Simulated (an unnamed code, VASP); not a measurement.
# Cross-check of ZrB2 between VASP and the unnamed code

Wanted: the spread between two codes on one cell, functional and k mesh. The cell is taken from a series of VASP runs on this material, whose earlier steps may have relaxed, scaled or displaced it; both programs get it as it stands. Valence electrons are named where the data sets of a main pair hold unlike numbers.

Method: plane waves, with VASP 6.6.1 beside it; band structure at PBEsol, electric field gradients at PBEsol and band structure at PBEsol, spin-orbit coupling, in the unnamed code.

## Step 1: Set-up

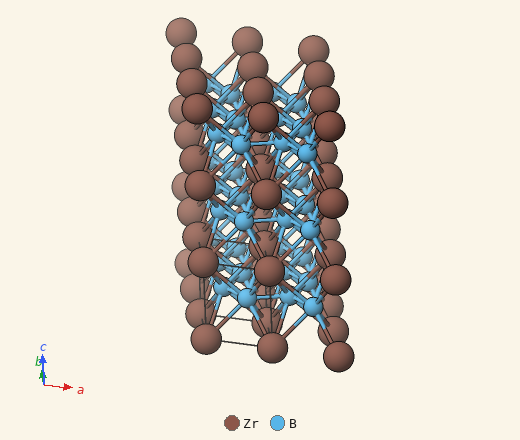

The starting structure, seen slightly off an axis (zirconium brown, boron blue). 2×3×3 cells are drawn. Some periodic images of atoms are drawn too.

Structure file:

```cif
data_structure
_symmetry_space_group_name_H-M 'P6/mmm'
_symmetry_Int_Tables_number 191
_cell_length_a 3.1561
_cell_length_b 3.1561
_cell_length_c 3.5086
_cell_angle_alpha 90.000
_cell_angle_beta 90.000
_cell_angle_gamma 120.000
_cell_volume 30.27
loop_
_atom_site_label
_atom_site_type_symbol
_atom_site_symmetry_multiplicity
_atom_site_Wyckoff_symbol
_atom_site_fract_x
_atom_site_fract_y
_atom_site_fract_z
_atom_site_occupancy
Zr1 Zr 1 a 0.00000 0.00000 0.00000 1
B1 B 2 d 0.33333 0.66667 0.50000 1
```

## Step 2: VASP: band structure, PBEsol

With cell and atoms fixed, the geometry can't cause a difference; cores, projectors, grids and the points listed under the comparison can.

Lines of VASP's logs that name or quote its potential files are left out.

The input, INCAR:

```
SYSTEM = ZrB2
PREC = Accurate
ENCUT = 420
EDIFF = 1E-06
NELM = 100
ISMEAR = 0
SIGMA = 0.05
LREAL = .FALSE.
ALGO = Normal
GGA = PS
NBANDS = 22
LASPH = .TRUE.
LORBIT = 11
LWAVE = .FALSE.
LCHARG = .FALSE.
KPAR = 2
```

The input, POSCAR:

```
ZrB2
1.0
    3.1560508710      0.0000000000      0.0000000000
   -1.5780254355      2.7332202300      0.0000000000
    0.0000000000      0.0000000000      3.5085785145
Zr B
1 2
Direct
    0.0000000000      0.0000000000      0.0000000000
    0.3333333333      0.6666666667      0.5000000000
    0.6666666667      0.3333333333      0.5000000000
```

The input, KPOINTS:

```
Automatic mesh
0
Gamma
8 8 6
0 0 0
```

The input, KPOINTS_OPT:

```
Line mode
16
Line-mode
Reciprocal
  0.00000000   0.00000000   0.00000000 GAMMA
  0.50000000   0.00000000   0.00000000 M

  0.50000000   0.00000000   0.00000000 M
  0.33333333   0.33333333   0.00000000 K

  0.33333333   0.33333333   0.00000000 K
  0.00000000   0.00000000   0.00000000 GAMMA

  0.00000000   0.00000000   0.00000000 GAMMA
  0.00000000   0.00000000   0.50000000 A

  0.00000000   0.00000000   0.50000000 A
  0.50000000   0.00000000   0.50000000 L

  0.50000000   0.00000000   0.50000000 L
  0.33333333   0.33333333   0.50000000 H

  0.33333333   0.33333333   0.50000000 H
  0.00000000   0.00000000   0.50000000 A

  0.50000000   0.00000000   0.50000000 L
  0.50000000   0.00000000   0.00000000 M

  0.33333333   0.33333333   0.00000000 K
  0.33333333   0.33333333   0.50000000 H
```

The projector-augmented-wave data sets are Zr_sv and B (PBE family, release 64).

The run is started by

```bash
$ mpirun -np 2 vasp_std
```

Numbers of over 12 decimals in the logs are rounded to 6 here.

The program printed:

```text
[banner, memory and clock lines left out]
running    2 mpi-ranks, on    1 nodes
 distrk:  each k-point on    1 cores,    2 groups
 distr:  one band on    1 cores,    1 groups

 POSCAR found type information on POSCAR ZrB
 POSCAR found :  2 types and       3 ions
|                                                                             |
|               ----> ADVICE to this user running VASP <----                  |
|                                                                             |
|     You enforced a specific xc type in the INCAR file but a different       |
|     [... a line on the potential file left out ...]
|     I HOPE YOU KNOW WHAT YOU ARE DOING!                                     |
|                                                                             |

 LDA part: xc-table for (Slater+PW92), standard interpolation
 POSCAR, INCAR and KPOINTS ok, starting setup
 FFT: planning ... GRIDC
 FFT: planning ... GRID_SOFT
 FFT: planning ... GRID
 WAVECAR not read
 entering main loop
       N       E                     dE             d eps       ncg     rms          rms(c)
DAV:   1     0.859321275430E+02    0.85932E+02   -0.81560E+03  1760   0.699E+02
DAV:   2    -0.256830531327E+02   -0.11162E+03   -0.10676E+03  2150   0.218E+02
DAV:   3    -0.289281093449E+02   -0.32451E+01   -0.32117E+01  2352   0.315E+01
DAV:   4    -0.289755647937E+02   -0.47455E-01   -0.47426E-01  2010   0.327E+00
DAV:   5    -0.289766149497E+02   -0.10502E-02   -0.10501E-02  2264   0.345E-01    0.230E+01
DAV:   6    -0.264666340394E+02    0.25100E+01   -0.33518E+00  2044   0.115E+01    0.937E+00
DAV:   7    -0.264043689294E+02    0.62265E-01   -0.31036E-01  2236   0.313E+00    0.359E+00
DAV:   8    -0.264018431876E+02    0.25257E-02   -0.53673E-02  2062   0.151E+00    0.233E-01
DAV:   9    -0.263999210273E+02    0.19222E-02   -0.35947E-03  2008   0.417E-01    0.990E-02
DAV:  10    -0.263999315924E+02   -0.10565E-04   -0.31479E-04  2066   0.132E-01    0.389E-02
DAV:  11    -0.263999230160E+02    0.85764E-05   -0.19604E-05  2102   0.338E-02    0.790E-03
DAV:  12    -0.263999219375E+02    0.10785E-05   -0.19913E-06  2024   0.917E-03    0.222E-03
DAV:  13    -0.263999219350E+02    0.24868E-08   -0.11511E-07  1090   0.276E-03
   1 F= -.26399922E+02 E0= -.26399559E+02  d E =-.726066E-03
 Start KPOINTS_OPT (optional k-point list driver)
k-point batch [1-40\144]
       N       E                     dE             ncg
DAV:   1    -0.778014484135E+02   -0.19509E+05     1776
DAV:   2    -0.456535355489E+04   -0.44876E+04     2180
DAV:   3    -0.469475652318E+04   -0.12940E+03     2382
DAV:   4    -0.469686361441E+04   -0.21071E+01     2036
DAV:   5    -0.469689510414E+04   -0.31490E-01     2144
DAV:   6    -0.469689592908E+04   -0.82495E-03     2004
DAV:   7    -0.469689595149E+04   -0.22404E-04     1906
DAV:   8    -0.469689595217E+04   -0.68389E-06     1308
[...]
k-point batch [121-144\144]
       N       E                     dE             ncg
DAV:   1     0.822760491141E+04   -0.16452E+05     1064
DAV:   2     0.554231249499E+04   -0.26853E+04     1318
DAV:   3     0.547223427923E+04   -0.70078E+02     1434
DAV:   4     0.547111338098E+04   -0.11209E+01     1302
DAV:   5     0.547109980057E+04   -0.13580E-01     1348
DAV:   6     0.547109945293E+04   -0.34764E-03     1264
DAV:   7     0.547109944476E+04   -0.81667E-05     1184
DAV:   8     0.547109944451E+04   -0.25600E-06      840
```

OUTCAR, selected parts (step 2):

```text
ion  position               nearest neighbor table
   1  0.000  0.000  0.000-   2 2.53   3 2.53   2 2.53   3 2.53   3 2.53   3 2.53   2 2.53   2 2.53
                             3 2.53   3 2.53   2 2.53   2 2.53
   2  0.333  0.667  0.500-   3 1.82   3 1.82   3 1.82   1 2.53   1 2.53   1 2.53   1 2.53   1 2.53
                             1 2.53
   3  0.667  0.333  0.500-   2 1.82   2 1.82   2 1.82   1 2.53   1 2.53   1 2.53   1 2.53   1 2.53
                             1 2.53

  LATTYP: Found a hexagonal cell.
 ALAT       =     3.1560508710
 C/A-ratio  =     1.1116989738

 Subroutine GETGRP returns: Found 24 space group operations
 (whereof 24 operations were pure point group operations)

The static configuration has the point symmetry D_6h.

 Found     40 irreducible k-points:

   k-points           NKPTS =     40   k-points in BZ     NKDIM =     40   number of bands    NBANDS=     22

   dimension x,y,z NGX =    24 NGY =   24 NGZ =   24
   dimension x,y,z NGXF=    48 NGYF=   48 NGZF=   48

   ENCUT  =  420.0 eV  30.87 Ry    5.56 a.u.   5.27  5.27  5.86*2*pi/ulx,y,z

   NELECT =      18.0000    total number of electrons

 k-points in reciprocal lattice and weights: Automatic mesh
   0.00000000  0.00000000  0.00000000       0.003
   0.12500000 -0.00000000  0.00000000       0.016
   0.25000000 -0.00000000  0.00000000       0.016
   0.37500000  0.00000000  0.00000000       0.016
   0.50000000 -0.00000000  0.00000000       0.008
   0.12500000  0.12500000  0.00000000       0.016
   0.25000000  0.12500000  0.00000000       0.031
   0.37500000  0.12500000  0.00000000       0.031
   0.25000000  0.25000000  0.00000000       0.016
[...]
0.25000000  0.25000000  0.50000000       0.016
   0.37500000  0.25000000  0.50000000       0.016

 average (electrostatic) potential at core
       1 -72.3385       2 -21.9163       3 -21.9163

 E-fermi :  10.7953

 k-point     1 :       0.0000    0.0000    0.0000
  band No.  band energies     occupation
    ...
      5      -2.1649      2.00000
      6       7.9320      2.00000
      7       7.9320      2.00000
      8       7.9532      2.00000
      9       8.3101      2.00000
     10      14.0686      0.00000
     11      14.0686      0.00000
     12      14.9019      0.00000
     13      14.9019      0.00000
     14      15.5851      0.00000
    ...

 k-point     2 :       0.1250   -0.0000    0.0000
  band No.  band energies     occupation
    ...
      5      -1.8503      2.00000
      6       7.0923      2.00000
      7       7.9398      2.00000
      8       7.9698      2.00000
      9       8.2348      2.00000
     10      13.5173      0.00000
     11      13.8760      0.00000
     12      14.1191      0.00000
     13      14.5081      0.00000
     14      16.6765      0.00000
    ...

 k-point     3 :       0.2500   -0.0000    0.0000
  band No.  band energies     occupation
    ...
      5      -0.9831      2.00000
      6       5.4092      2.00000
      7       7.3308      2.00000
      8       7.8466      2.00000
      9       8.5349      2.00000
     10      12.8062      0.00000
     11      13.4565      0.00000
     12      14.1420      0.00000
     13      14.3211      0.00000
     14      17.0619      0.00000
    ...

  Total        0.0113903      0.0113903      0.0080606      0.0000000     -0.0000000     -0.0000000
  in kB        0.6029706      0.6029706      0.4267074      0.0000000     -0.0000000     -0.0000000
  external PRESSURE =       0.5442162 kB  Pullay stress =       0.0000000 kB

  energy-cutoff  :      420.00
  volume of cell :       30.27
      direct lattice vectors                 reciprocal lattice vectors
     3.156050871  0.000000000  0.000000000     0.316851673  0.182934399  0.000000000
    -1.578025436  2.733220230  0.000000000     0.000000000  0.365868798  0.000000000
     0.000000000  0.000000000  3.508578514     0.000000000  0.000000000  0.285015711

 POSITION                                       TOTAL-FORCE (eV/Angst)
 -----------------------------------------------------------------------------------
      0.00000      0.00000      0.00000         0.000000      0.000000      0.000000
     -0.00000      1.82215      1.75429        -0.000000      0.000000      0.000000
      1.57803      0.91107      1.75429         0.000000      0.000000      0.000000
 -----------------------------------------------------------------------------------
    total drift:                               -0.000000      0.000000      0.000000

  FREE ENERGIE OF THE ION-ELECTRON SYSTEM (eV)
  ---------------------------------------------------
  free  energy   TOTEN  =       -26.3999219350 eV

  energy  without entropy=      -26.3991958690  energy(sigma->0) =      -26.39955890

 total charge
# of ion       s       p       d       tot
------------------------------------------
    1        2.173   6.032   1.805  10.010
    2        0.665   1.248   0.000   1.913
    3        0.665   1.248   0.000   1.913
--------------------------------------------------
tot          3.503   8.528   1.805  13.836

[... 3 further parts left out ...]
```

The run ends at a pressure of 0.05 GPa.

## Step 3: unnamed code: band structure, PBEsol

The unnamed code runs on its default PAW (the set named soft_2) files.

The same cell, functional, mesh and smearing now go to the unnamed code, which takes its cutoff from its data sets.

The input, input.yaml:

```yaml
crystal:
  lattice:
    - [3.156050871, 0.0, 0.0]
    - [-1.5780254355, 2.73322023, 0.0]
    - [0.0, 0.0, 3.5085785145]
  atoms:
    - { symbol: Zr, position: [0.0, 0.0, 0.0] }
    - { symbol: B, position: [0.3333333333, 0.6666666667, 0.5] }
    - { symbol: B, position: [0.6666666667, 0.3333333333, 0.5] }
hamiltonian:
  xc: pbesol
  pseudopotentials: { kind: paw }
kpoints:
  mp_grid: { grid: [8, 8, 6] }
  band_path:
    path:
      - [0.0, 0.0, 0.0]
      - [0.13333, 0.0, 0.0]
      - [0.3, 0.0, 0.0]
      - [0.46667, 0.0, 0.0]
      - [0.46667, 0.06667, 0.0]
      - [0.41111, 0.17778, 0.0]
      - [0.35556, 0.28889, 0.0]
      - [0.28889, 0.28889, 0.0]
      - [0.17778, 0.17778, 0.0]
      - [0.06667, 0.06667, 0.0]
      - [0.0, 0.0, 0.03333]
      - [0.0, 0.0, 0.2]
      - [0.0, 0.0, 0.36667]
      - [0.0, 0.0, 0.5]
      - [0.16667, 0.0, 0.5]
      - [0.3, 0.0, 0.5]
      - [0.46667, 0.0, 0.5]
      - [0.46667, 0.06667, 0.5]
      - [0.41111, 0.17778, 0.5]
      - [0.35556, 0.28889, 0.5]
      - [0.28889, 0.28889, 0.5]
      - [0.17778, 0.17778, 0.5]
      - [0.06667, 0.06667, 0.5]
      - [0.5, 0.0, 0.46667]
      - [0.5, 0.0, 0.3]
      - [0.5, 0.0, 0.13333]
      - [0.33333, 0.33333, 0.0]
      - [0.33333, 0.33333, 0.16667]
      - [0.33333, 0.33333, 0.33333]
      - [0.33333, 0.33333, 0.5]
    npoints: 1
scf:
  occupations: { method: gaussian, width: 0.05 }
  n_extra_bands: 7
output:
  forces: true
  stress: true
  eigenvalues: true
  write_density: true
  write_potential: true
  elf: true
  volumetric_format: npy
```

The run is started by

```bash
$ dft run input.yaml --threads 2 --pin off --max-ram 4608MiB --backend cpu --events-out ev --progress --plain --runs-dir out
```

The program printed:

```text
scf.n_extra_bands = 7 over 9 filled bands (N_el = 18.0): the run solves 16 bands
Engine: dft, aarch64-unknown-linux-gnu
Pseudopotentials: kind: paw
Pseudopotential: Zr, paw, valence charge 12, recommended cutoff 420 eV (normal), Zr.paw
Pseudopotential: B, paw, valence charge 3, recommended cutoff 420 eV (normal), B.paw
Functional definition: PBEsol
  exchange = pbesol_x
  correlation = pbesol_c
Crystal: 3 atoms, lattice volume = 30.266 Å³
Basis set: ecut = 420 eV, 563 PW (Γ), exchange–correlation on 48×48×48 points (8 copies of the dense FFT grid, shifted against one another)
Bands: 16, of which v1, the nominal top of the filled ones, is band 9 counted from 1 (8 counted from 0)
Symmetry: 24 space group operations
Space group: P6/mmm (ITA 191), of the structure as read, at distance tolerance 3.1e-5 Å
k-points: 40 of 384
Non-local potential: Zr, projectors of the file, l = 0: 3, l = 1: 2, l = 2: 2, l = 3: 2
Non-local potential: B, projectors of the file, l = 0: 2, l = 1: 2, l = 2: 1
PAW form: soft (Blöchl's): semilocal exchange-correlation on the pseudo side does not see the compensation charge
PAW frozen core: Zr, regenerated for the run's functional, and the local potential with it (the file was generated under x = pbe(κ = 0.804, μ = 0.219515), c = pbe(β = 0.066725))
PAW frozen core: B, regenerated for the run's functional, and the local potential with it (the file was generated under x = pbe(κ = 0.804, μ = 0.219515), c = pbe(β = 0.066725))
PAW one-centre angular grid: Zr, 590 points (default); XC on 64 Gauss nodes
PAW one-centre angular grid: B, 110 points (default); XC on 64 Gauss nodes
Initial density: superposition of atomic densities (neutral atoms: chi_scale 0, normalization atom), corrected by the library's trained network
Initial wavefunctions: pseudopotential atomic-orbital guess
Functional: x = pbesol(κ = 0.804, μ = 0.123457), c = pbesol(β = 0.046)
SCF iter   1: F=—  HF=-4437.222711 eV  |F-HF|=—  |Δ(HF+E_count)|=         —  Δρ=4.94e-3  dr2=1.19e-2  ethr=1.77e-3  ⟨swp⟩=5.2  Hψ=3150  notcnv=0  defer=8
preconditioner: auto → none  [insulator: Δε(μ)=0.435 eV  Ē_g=18.960 eV  σ=0.050 eV  W_gap=0.76  n_scr=8 (ndim 8)  ℏωp=27.0 eV  f_vac=0.000  D(μ)=0.60/eV (n_scr^D=2)  ε∞_Penn≈3.0]
SCF iter   2: F=—  HF=-4437.219652 eV  |F-HF|=—  |Δ(HF+E_count)|=   3.06e-3  Δρ=2.09e-3  dr2=2.17e-3  ethr=6.63e-5  ⟨swp⟩=1.0  Hψ=960  notcnv=0  defer=29
SCF iter   3: F=—  HF=-4437.219070 eV  |F-HF|=—  |Δ(HF+E_count)|=   5.82e-4  Δρ=2.80e-4  dr2=1.53e-5  ethr=1.21e-5  ⟨swp⟩=2.0  Hψ=715  notcnv=0  defer=29
SCF iter   4: F=—  HF=-4437.219079 eV  |F-HF|=—  |Δ(HF+E_count)|=   9.06e-6  Δρ=8.56e-5  dr2=1.04e-6  ethr=8.52e-8  ⟨swp⟩=2.6  Hψ=792  notcnv=0  defer=29
iter 5 did not close the SCF: its close was put off for the readings that it lacked (scf_convergence_deferred on its scf_iter line)
SCF iter   5: F=-4437.219080 eV  HF=-4437.219080 eV  |F-HF|=5.40e-9  |Δ(HF+E_count)|=   7.64e-8  Δρ=5.91e-6  dr2=7.64e-9  ethr=5.78e-9  ⟨swp⟩=1.6  Hψ=709  notcnv=0  defer=29
SCF iter   6: F=-4437.219080 eV  HF=-4437.219080 eV  |F-HF|=1.89e-10  |Δ(HF+E_count)|=   2.43e-9  Δρ=1.61e-6  dr2=4.00e-10  ethr=4.24e-11  ⟨swp⟩=8.2  Hψ=3559  notcnv=0
SCF 1 converged in 6 iterations: F = -4437.219080 eV  dr2 = 4.00e-10
  greatest PAW one-centre occupation: 0.996 electrons in one spin orbital (limit 2), on the Zr atom at site 0 (counted from 0), in its partial waves of l = 0
NSCF: frozen V_eff on 30 k-points
SCF converged after 6 iterations
Free energy (F): -4437.219080 eV
Harris-Foulkes:  -4437.219080 eV  (|F-HF|=1.89e-10)
Internal energy: -4437.218352 eV  (E = F + TS)
E sigma→0 (E₀):  -4437.218716 eV
Entropy (-TS):   -0.000727 eV (-0.242 meV/atom)
Fermi energy:    16.144329 eV
--- Per-component energies (eV) ---
  E_band       = -21.431553
  E_kinetic    = 436.224173
  E_local      = -550.053945  (includes V_loc(G=0)·N_el)
  E_nonlocal   = 102.324365
  E_hartree    = 173.963114
  E_xc         = -227.944227
  E_vxc        = -271.211269  (∫ρ·V_xc dr)
  E_paw        = -3050.797900  (= ΣΔE_a)
  E_vpaw       = -86.640857  (= ΣTr[D̂ρ^β])
  E_aug_tail   = 0.000016  (compensation charges beyond the density's cutoff)
  E_ewald      = -1321.129092
  E_core_change = 0.195142  (= ΣΔE_core)
  E_smearing   = -0.000727  (= −TS)
  E_closure    = -0.000000  (closes the sum)
  Σ components = -4437.219080   (vs F -4437.219080, Δ=0.00e0)
--- Forces (eV/Å), atoms counted from 1 ---
  atom   1  Zr    -0.00000000     0.00000000     0.00000000
  atom   2  B     -0.00000000    -0.00000000     0.00000000
  atom   3  B     -0.00000000     0.00000000     0.00000000
  max |Σ_I F_I| component: 2.22e-16 eV/Å
--- Stress (GPa, compression-positive) ---
       -0.302210      -0.000000      -0.000000
       -0.000000      -0.302210      -0.000000
       -0.000000      -0.000000      -0.339877
  P = ⅓ Tr σ = -0.3148 GPa (-3.148 kbar)
--- Band table (eV; the first three rows and the last of 40) ---
  k-point 0: bands = [... 5 lower, 13.2811, 13.2811, 13.3022, 13.6604, 19.4124, 19.4124, 20.2460, 20.2460, ... 3 higher]
  k-point 1: bands = [... 5 lower, 11.6682, 13.5462, 13.5462, 15.1871, 17.9783, 17.9783, 19.4330, 19.4330, ... 3 higher]
  k-point 2: bands = [... 5 lower, 9.8893, 14.2895, 14.2895, 16.6916, 16.6916, 16.8830, 17.8079, 17.8079, ... 3 higher]
  k-point 39: bands = [... 5 lower, 7.7765, 11.0613, 12.9126, 13.4893, 20.0671, 21.7951, 22.1325, 22.3582, ... 3 higher]
```

The job ended after 1.1 s (2 threads of Arm Neoverse V1, shared host; peak memory 0.3 GiB; 2 s of CPU time).

Reading the cycles: dr2 is the Hartree energy of the density residual (eV), the measure of convergence; HF is the Harris–Foulkes estimate of the energy, which meets the free energy F at convergence.

## Step 4: Comparison

Known differences besides the potentials themselves: the unnamed code makes its cores anew for this functional, VASP keeps those of its PBE data sets. Total energies have different zeros and are not compared.

Compared:

```
                                        quantity  unnamed  VASP  difference
                                  pressure (GPa)   -0.31  0.05       -0.37
pressure without the unnamed code's Pulay correction (GPa)   -0.51  0.05       -0.56
```

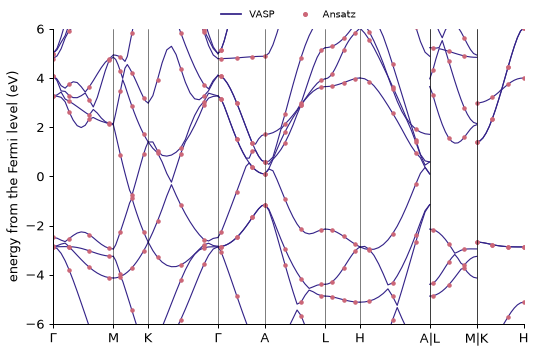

Bands from VASP (lines) and levels from the unnamed code (dots). Dots without a line are higher empty bands that the VASP plot leaves out.

Levels from 3 eV below to 2 eV above the Fermi level differ by 1 meV r.m.s. and 4 meV at most; each VASP level is matched to the nearest of the unnamed code, which flatters the figure a little. The unnamed code's pressure holds a Pulay correction of 0.19 GPa; VASP's holds none.

## Step 5: unnamed code: electric field gradients, PBEsol

Field gradients test the density near the nuclei, where the PAW reconstruction matters most.

The cell is taken from a series of VASP runs on this material, whose earlier steps may have relaxed, scaled or displaced it; both programs get it as it stands.

input.yaml, the sections that differ from step 3:

```yaml
kpoints:
  mp_grid: { grid: [8, 8, 6] }
scf:
  occupations: { method: gaussian, width: 0.05 }
  n_extra_bands: 4
output:
  forces: true
  stress: true
  eigenvalues: true
  efg: {}
# crystal, hamiltonian: as in step 3
```

The program printed:

```text
[...]
Zr: output.efg is read without spin–orbit coupling, which moves field gradients at and beside such atoms by some per cent and up to a factor of two; PAW files take it under magnetization.noncollinear and magnetization.spin_orbit
[...]
Crystal: 3 atoms, lattice volume = 30.266 Å³
[...]
--- Band table (eV; the first three rows and the last of 40) ---
  k-point 0: bands = [... 5 lower, 13.2811, 13.2811, 13.3022, 13.6604, 19.4124, 19.4124, 20.2460, 20.2460]
  k-point 1: bands = [... 5 lower, 11.6682, 13.5462, 13.5462, 15.1871, 17.9783, 17.9783, 19.4330, 19.4330]
  k-point 2: bands = [... 5 lower, 9.8893, 14.2895, 14.2895, 16.6916, 16.6916, 16.8830, 17.8079, 17.8079]
  k-point 39: bands = [... 5 lower, 7.7766, 11.0613, 12.9126, 13.4893, 20.0671, 21.7951, 22.1325, 22.3582]
[key lines of the parts left out:]
SCF converged after 6 iterations
Free energy (F): -4437.219080 eV
Fermi energy:    16.144331 eV
P = ⅓ Tr σ = -0.3147 GPa (-3.147 kbar)
```

It took 1.3 s on 2 threads; peak memory 0.33 GiB; 1.9 s of CPU time.

The run ends at a pressure of -0.31 GPa.

(Part 1 of 2 ends here.)

[Lines on the potential files, build, host, timing and source positions are cut from VASP's logs without a mark.]

[Logs are printed without paths, hosts, clocks, repeated set-up lines and the standing remarks that a program may print on its own settings, such as how far it seeks lower states.]

[Hosts, paths, dates, database ids (printed as entryN), source tags and the programs' standing remarks are cut or masked in the printed files.]
